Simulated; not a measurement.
# Relaxation around a Si interstitial in Si

A Si interstitial in Si, a crystal with space group Fd3̄m: charge state −2, in a supercell of 73 atoms. The atoms were relaxed with PBEsol.

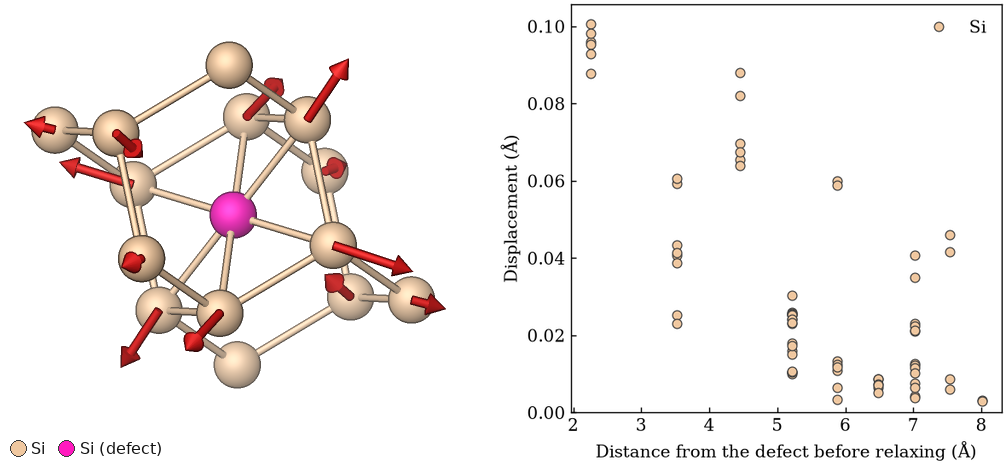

Left: the surroundings of the defect before relaxing, with arrows 15 times as long as the displacements. Right: how far each other atom moves.

The nearest neighbours of the Si atom are six Si. Their distance from it grows from 2.25 to 2.34 Å on average. The largest displacement of another atom is 0.10 Å; beyond 5.8 Å, half the shortest distance between a defect and its periodic image, no atom moves by more than 0.06 Å.

Run time: 38 s on 4 threads of Arm Neoverse V2, shared host (relaxation of atoms, PBEsol, Si, 73 atoms, charge -2, k-mesh 1×1×1, cutoff 420 eV).
